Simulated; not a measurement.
# Geometry relaxation, with input and output: HF

System: HF.
Method: RKS PBE0-D4/def2-TZVP.

Figures and captions count atoms from 1; the log counts them from 0 in places.

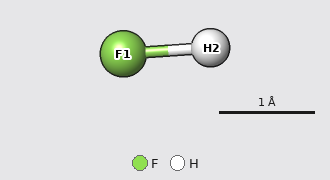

Figure 1. The structure as given in the input (ball-and-stick view, seen at a tilt; atoms are numbered from 1 in the order of the input). Bond lengths as drawn: F–H 0.93 Å.

**Input**
```yaml
crystal:
  periodic: [false, false, false]
  atoms:
    - {symbol: F, position_ang: [0.300411, 0.445572, -2.353387]}
    - {symbol: H, position_ang: [-0.361880, 0.254858, -1.733521]}
basis:
  gaussian: {orbitals: def2-TZVP}
hamiltonian: {xc: pbe0, dispersion: d4}
relax: {f_tol: 0.005, max_steps: 200}
```

Launched with:
```bash
dft run in.yaml --threads 4 --pin off --events-out ev --progress --plain --max-ram 9574MiB
```

**Output**
```
Functional definition: PBE0
  name "PBE0"
  cite "Adamo & Barone, J. Chem. Phys. 110, 6158 (1999) doi:10.1063/1.478522"
  cite "Perdew, Burke & Ernzerhof, Phys. Rev. Lett. 77, 3865 (1996) doi:10.1103/PhysRevLett.77.3865"
  parent pbe
  parameter a = 0.25
  parameter kappa = 0.804
  parameter beta = 0.06672455060314922
  exchange = (1 - a)*pbe_x(kappa = kappa, mu = beta*pi^2/3) + a*exact_x
  correlation = pbe_c(beta = beta)
200 factors; their error is unknown
mean field evaluation 1: about -2730.4206 eV, gradient 3.2e1 eV
mean field evaluation 2: about -2729.1410 eV, gradient 4.6e1 eV
mean field evaluation 4: about -2731.7876 eV, gradient 1.3e-1 eV
mean field evaluation 8: about -2731.8003 eV, gradient 1.2e-2 eV
mean field -2731.80027805 eV, -100.3918085375 hartree, gradient 6.9e-6 eV, S^2 0.000000; 0 other end points of the search recorded, 0 dependent functions left out
the calculation of the forces begins
reference -2731.80028659 eV, -100.3918088513 hartree; 5, 5 occupied and 32, 32 virtual orbitals, 200 factors
relax step   1: F+E_penalty+E_count = -2731.80179360 eV  Δ(F+E_penalty+E_count) = +0.000e0 eV  max|allowed force component| = 2.917e-1 eV/Å  Δτ_max = 0.0000 Å  (21 SCF iters, accepted)
these checks for a lower state are left out or cut short: starts, cluster_reference, orbital_swaps, neighbouring_geometries, increment
200 factors; their error is unknown
mean field evaluation 16: about -2731.7890 eV, gradient 3.5e-4 eV
mean field -2731.80164007 eV, -100.3918585908 hartree, gradient 2.5e-5 eV, S^2 0.000000; 0 other end points of the search recorded, 0 dependent functions left out
the calculation of the forces begins
reference -2731.80164852 eV, -100.3918589016 hartree; 5, 5 occupied and 32, 32 virtual orbitals, 200 factors
relax step   2: F+E_penalty+E_count = -2731.80315382 eV  Δ(F+E_penalty+E_count) = -1.360e-3 eV  max|allowed force component| = 6.049e-2 eV/Å  Δτ_max = 0.0027 Å  (25 SCF iters, accepted)
these checks for a lower state are left out or cut short: starts, cluster_reference, orbital_swaps, neighbouring_geometries, increment
200 factors; their error is unknown
mean field -2731.80169996 eV, -100.3918607917 hartree, gradient 2.5e-5 eV, S^2 0.000000; 0 other end points of the search recorded, 0 dependent functions left out
the calculation of the forces begins
reference -2731.80170839 eV, -100.3918611018 hartree; 5, 5 occupied and 32, 32 virtual orbitals, 200 factors
relax step   3: F+E_penalty+E_count = -2731.80321324 eV  Δ(F+E_penalty+E_count) = -5.942e-5 eV  max|allowed force component| = 1.089e-3 eV/Å  Δτ_max = 0.0007 Å  (25 SCF iters, accepted)
200 factors; their error is unknown
mean field evaluation 32: about -2731.7890 eV, gradient 2.0e-5 eV
```

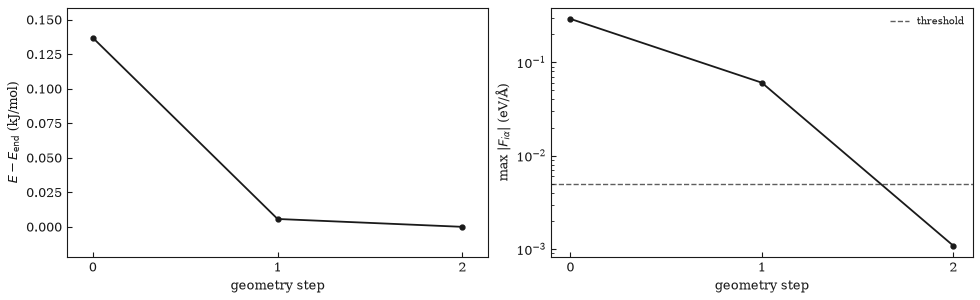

Figure 2. Progress of the relaxation, step by step (the first geometry is step 0 here and step 1 in the log). No atom moves by more than 0.005 Å after the best rigid fit. Among the contacts that change: F1–H2 0.927 → 0.920 Å. After 2 geometry steps the energy has fallen by 0.14 kJ/mol. Largest force component: 0.29 eV/Å at the start, 0.0011 eV/Å at the end. (Atoms are counted from 1 in the order of the input.)

```
mean field -2731.80169996 eV, -100.3918607917 hartree, gradient 2.5e-5 eV, S^2 0.000000; 1 other end points of the search recorded, 0 dependent functions left out
the calculation of the forces begins
reference -2731.80170839 eV, -100.3918611018 hartree; 5, 5 occupied and 32, 32 virtual orbitals, 200 factors
Total energy: -2731.80322168 eV, -100.3919167140 hartree
Atom 0 at     0.297938     0.444860    -2.351073 Å, force     0.001089     0.000313    -0.001019 eV/Å
Atom 1 at    -0.359407     0.255570    -1.735835 Å, force    -0.001089    -0.000313     0.001019 eV/Å
Dipole moment:    -0.286377    -0.082465     0.268032 e Å
```

**Trajectory as extended XYZ (Å, eV, eV/Å), 3 frames, from step=1 to step=3**
```
2
Properties=species:S:1:pos:R:3:forces:R:3 step=1 energy=-2731.80179
F     0.3004    0.4456   -2.3534   -0.2917  -0.0840   0.2731
H    -0.3619    0.2549   -1.7335    0.2917   0.0840  -0.2731
2
Properties=species:S:1:pos:R:3:forces:R:3 step=2 energy=-2731.80315
F     0.2984    0.4450   -2.3516   -0.0605  -0.0174   0.0566
H    -0.3599    0.2554   -1.7354    0.0605   0.0174  -0.0566
2
Properties=species:S:1:pos:R:3:forces:R:3 step=3 energy=-2731.80321
F     0.2979    0.4449   -2.3511    0.0011   0.0003  -0.0010
H    -0.3594    0.2556   -1.7358   -0.0011  -0.0003   0.0010
```

**Key numbers**

| quantity | value |
| --- | --- |
| outcome | converged |
| total energy | −2731.8032 eV |
| mean-field energy | −2731.8017 eV |
| dispersion energy | −0.0015 eV |
| SCF solution under orbital rotations | stable |
| largest force (length of the vector) at the end | 0.002 eV/Å |
| dipole moment | 1.93 D |
| hardware | 4 threads of Arm Neoverse V1, 23 GiB of memory available, shared host |
| peak memory | 0.42 GiB |

Time and hardware: the PBE0-D4/def2-TZVP relaxation behind this (2 atoms in its input) took 0.45 s of wall time on 4 threads of Arm Neoverse V1. The machine was shared, and the program was a development build.
